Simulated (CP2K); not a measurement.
**BLYP-D3(BJ)/DZVP-MOLOPT-SR-GTH (core potential) run of HBr (hydrogen bromide)**

Aim: the vertical ionisation energy of HBr (hydrogen bromide) at BLYP-D3(BJ)/DZVP-MOLOPT-SR-GTH (core potential), from 2 runs. 

Program for the calculation: CP2K 2026.2.

8 further runs of the same task are left out: 6 that didn't finish, 2 set aside as unsound or not needed.

**What was measured.**

NIST CCCBDB quotes, for the gas: dipole moment 0.83 D.

The results are compared with them further down.

## Step 1: The molecule

HBr: 2 atoms, total charge 0, spin state singlet. As SMILES, `Br`. Geometry: relaxed at PBE0-D4/def2-TZVP.

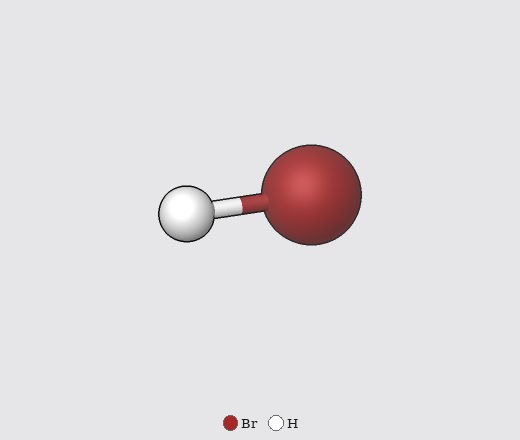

Viewed from a chosen angle; bromine red, hydrogen white.

## Step 2: A single-point energy at BLYP-D3(BJ)/DZVP-MOLOPT-SR-GTH (core potential)

job.inp reads:

```
&GLOBAL
  PROJECT job
  RUN_TYPE ENERGY
  PRINT_LEVEL MEDIUM
&END GLOBAL
&FORCE_EVAL
  METHOD Quickstep
  &DFT
    BASIS_SET_FILE_NAME BASIS_MOLOPT
    POTENTIAL_FILE_NAME GTH_POTENTIALS
    CHARGE 0
    MULTIPLICITY 1
    &QS
      METHOD GPW
      EPS_DEFAULT 1.0E-10
    &END QS
    &MGRID
      CUTOFF 400
      REL_CUTOFF 50
      NGRIDS 4
    &END MGRID
    &POISSON
      PERIODIC NONE
      POISSON_SOLVER MULTIPOLE
    &END POISSON
    &SCF
      SCF_GUESS ATOMIC
      EPS_SCF 1.0E-06
      MAX_SCF 50
      &OT ON
        MINIMIZER DIIS
        PRECONDITIONER FULL_ALL
      &END OT
      &OUTER_SCF
        EPS_SCF 1.0E-06
        MAX_SCF 8
      &END OUTER_SCF
    &END SCF
    &XC
      &XC_FUNCTIONAL BLYP
      &END XC_FUNCTIONAL
      &VDW_POTENTIAL
        POTENTIAL_TYPE PAIR_POTENTIAL
        &PAIR_POTENTIAL
          TYPE DFTD3(BJ)
          PARAMETER_FILE_NAME dftd3.dat
          REFERENCE_FUNCTIONAL BLYP
          R_CUTOFF 15
        &END PAIR_POTENTIAL
      &END VDW_POTENTIAL
    &END XC
    &PRINT
      &MOMENTS
        PERIODIC F
        REFERENCE COM
        MAX_MOMENT 1
      &END MOMENTS
      &MO_CUBES
        NLUMO 1
        NHOMO -1
        WRITE_CUBE F
      &END MO_CUBES
      &HIRSHFELD OFF
      &END HIRSHFELD
    &END PRINT
  &END DFT
  &SUBSYS
    &CELL
      ABC [angstrom] 8.2 7.4 7.6
      PERIODIC NONE
    &END CELL
    &COORD
      Br    -0.603220     0.217960    -0.305050
      H      0.603220    -0.217960     0.305050
    &END COORD
    &TOPOLOGY
      &CENTER_COORDINATES
      &END CENTER_COORDINATES
    &END TOPOLOGY
    &KIND Br
      BASIS_SET DZVP-MOLOPT-SR-GTH-q7
      POTENTIAL GTH-BLYP-q7
    &END KIND
    &KIND H
      BASIS_SET DZVP-MOLOPT-SR-GTH-q1
      POTENTIAL GTH-BLYP-q1
    &END KIND
  &END SUBSYS
&END FORCE_EVAL
```

Launch:

```
$ OMP_NUM_THREADS=1 cp2k.psmp -i job.inp > job.out 2>&1
```

The log of the run:

```text
CP2K| version string:                                       CP2K version 2026.2
[...]
 GLOBAL| Method name                                                        CP2K
[...]
 GLOBAL| Run type                                                         ENERGY
[...]
 DFT| Spin restricted Kohn-Sham (RKS) calculation                            RKS
 DFT| Multiplicity                                                             1
[...]
 DFT| Charge                                                                   0
[...]
 FUNCTIONAL| BECKE88:
 FUNCTIONAL| LYP:
[...]
 QS| Method:                                                                 GPW
[...]
 QS| Density cutoff [a.u.]:                                                200.0
[...]
 QS| Relative density cutoff [a.u.]:                                        25.0
[...]
                             - Atoms:                                          2
[...]
                             - Spherical basis functions:                     18
[...]
 Number of electrons:                                                          8
[...]
     1 OT DIIS     0.15E+00    0.3     0.09403031       -13.9218426867 -1.39E+01
[...]
     9 OT DIIS     0.15E+00    0.3     0.00000017       -13.9619771905 -2.18E-11
  *** SCF run converged in     9 steps ***
[...]
  Overlap energy of the core charge distribution:               0.00000161888858
  Self energy of the core charge distribution:                -29.05576355270945
  Core Hamiltonian energy:                                      6.64018960763899
  Hartree energy:                                              11.34486822438666
  Exchange-correlation energy:                                 -2.89043239046085
  Dispersion energy:                                           -0.00084069822728
  Total energy:                                               -13.96197719048335
[...]
                     Mulliken Population Analysis
 #  Atom  Element  Kind  Atomic population                           Net charge
       1     Br       1          7.101660                             -0.101660
       2     H        2          0.898340                              0.101660
 # Total charge                              8.000000                 -0.000000
[...]
  Dipole moment [Debye]
    X=  0.5732661E+00 Y= -0.2081992E+00 Z=  0.2911278E+00  Total=      0.6758227
[...]
 HOMO - LUMO gap [eV] :    7.605862
 ENERGY| Total FORCE_EVAL ( QS ) energy [hartree]            -13.961977190483355
[...]
```

Wall time 3.6 s (1 thread of Arm Neoverse V2, shared host); peak memory 0.45 GiB.

## Step 3: The doublet cation

calc.inp reads:

```
&FORCE_EVAL
  METHOD Quickstep
  &DFT
    BASIS_SET_FILE_NAME BASIS_MOLOPT
    POTENTIAL_FILE_NAME GTH_POTENTIALS
    CHARGE 1
    MULTIPLICITY 2
    LSD T
    &QS
      METHOD GPW
      EPS_DEFAULT 1.0E-10
    &END QS
    &MGRID
      CUTOFF 400
      REL_CUTOFF 50
      NGRIDS 4
    &END MGRID
    &POISSON
      PERIODIC NONE
      POISSON_SOLVER MULTIPOLE
    &END POISSON
    &SCF
      SCF_GUESS ATOMIC
      EPS_SCF 1.0E-06
      MAX_SCF 40
      &OT
        MINIMIZER CG
        PRECONDITIONER FULL_SINGLE_INVERSE
        LINESEARCH 3PNT
      &END OT
      &OUTER_SCF
        EPS_SCF 1.0E-06
        MAX_SCF 10
      &END OUTER_SCF
    &END SCF
    &XC
      &XC_FUNCTIONAL BLYP
      &END XC_FUNCTIONAL
      &VDW_POTENTIAL
        POTENTIAL_TYPE PAIR_POTENTIAL
        &PAIR_POTENTIAL
          TYPE DFTD3(BJ)
          PARAMETER_FILE_NAME dftd3.dat
          REFERENCE_FUNCTIONAL BLYP
          R_CUTOFF 15
        &END PAIR_POTENTIAL
      &END VDW_POTENTIAL
    &END XC
    &PRINT
      &MOMENTS
        PERIODIC F
        REFERENCE COM
        MAX_MOMENT 1
      &END MOMENTS
      &MO_CUBES
        NLUMO 1
        NHOMO -1
        WRITE_CUBE F
      &END MO_CUBES
      &HIRSHFELD OFF
      &END HIRSHFELD
    &END PRINT
  &END DFT
  &SUBSYS
    &CELL
      ABC 8.2 7.4 7.6
      PERIODIC NONE
    &END CELL
    &COORD
      Br     3.496780     3.917960     3.494950
      H      4.703220     3.482040     4.105050
    &END COORD
    &KIND Br
      BASIS_SET DZVP-MOLOPT-SR-GTH-q7
      POTENTIAL GTH-BLYP-q7
    &END KIND
    &KIND H
      BASIS_SET DZVP-MOLOPT-SR-GTH-q1
      POTENTIAL GTH-BLYP-q1
    &END KIND
  &END SUBSYS
&END FORCE_EVAL

&GLOBAL
  PROJECT_NAME calc
  RUN_TYPE ENERGY
  PRINT_LEVEL MEDIUM
&END GLOBAL
```

Launch:

```
$ OMP_NUM_THREADS=1 cp2k.psmp -i calc.inp > calc.out 2>&1
```

The log of the run:

```text
CP2K| version string:                                       CP2K version 2026.2
[...]
 GLOBAL| Method name                                                        CP2K
[...]
 GLOBAL| Run type                                                         ENERGY
[...]
 DFT| Spin unrestricted (spin-polarized) Kohn-Sham calculation               UKS
 DFT| Multiplicity                                                             2
[...]
 DFT| Charge                                                                   1
[...]
 FUNCTIONAL| BECKE88:
 FUNCTIONAL| LYP:
[...]
 QS| Method:                                                                 GPW
[...]
 QS| Density cutoff [a.u.]:                                                200.0
[...]
 QS| Relative density cutoff [a.u.]:                                        25.0
[...]
                             - Atoms:                                          2
[...]
                             - Spherical basis functions:                     18
[...]
 Number of electrons:                                                          4
[...]
     1 OT CG       0.64E-01    0.6     0.11265288       -13.4176462935 -1.34E+01
[...]
     6 OT CG       0.17E+00    0.6     0.00000076       -13.5392424752 -3.08E-11
  *** SCF run converged in     6 steps ***
[...]
  Overlap energy of the core charge distribution:               0.00000161888858
  Self energy of the core charge distribution:                -29.05576355270945
  Core Hamiltonian energy:                                      6.34230901251039
  Hartree energy:                                              11.76929949542762
  Exchange-correlation energy:                                 -2.59424835109406
  Dispersion energy:                                           -0.00084069822728
  Total energy:                                               -13.53924247520421
[...]
                     Mulliken Population Analysis
 #  Atom  Element  Kind  Atomic population (alpha,beta) Net charge  Spin moment
       1     Br       1         3.612440     2.596403     0.791157     1.016036
       2     H        2         0.387560     0.403597     0.208843    -0.016036
 # Total charge and spin        4.000000     3.000000     1.000000     1.000000
[...]
  Dipole moment [Debye]
    X=  0.1118749E+01 Y= -0.4046381E+00 Z=  0.5661238E+00  Total=      1.3175081
[...]
 HOMO - LUMO gap [eV] :    0.280099
 ENERGY| Total FORCE_EVAL ( QS ) energy [hartree]            -13.539242475204210
[...]
```

Wall time 2.8 min (1 thread of Arm Neoverse V2, shared host); peak memory 0.56 GiB.

## Step 4: Summary of results

At BLYP-D3(BJ)/DZVP-MOLOPT-SR-GTH (core potential):

| quantity | value |
| --- | --- |
| singlet HBr: total energy | -13.96198 Eh |
| singlet HBr: dipole moment | 0.68 D |
| singlet HBr: HOMO energy | -7.14 eV |
| singlet HBr: LUMO energy | 0.46 eV |
| singlet HBr: HOMO–LUMO gap | 7.61 eV |
| singlet HBr: dispersion energy | -2.21 kJ/mol |
| doublet cation: total energy | -13.53924 Eh |
| doublet cation: HOMO energy (highest over α and β) | -16.08 eV |
| doublet cation: LUMO energy (lowest over α and β) | -15.80 eV |
| doublet cation: dispersion energy | -2.21 kJ/mol |
| doublet cation: ⟨S²⟩ | 0.752 |
| vertical ionisation energy (to the doublet cation) | 11.503 eV |

Removing an electron at fixed nuclei costs 11.50 eV (265 kcal/mol). The negative HOMO energy of the first species, 7.14 eV, lies 4.36 eV below that difference. At BLYP-D3(BJ)/DZVP-MOLOPT-SR-GTH: Experiment gives 0.83 D for the dipole moment (NIST CCCBDB), so the computed value is 0.15 D (19 %) too low.
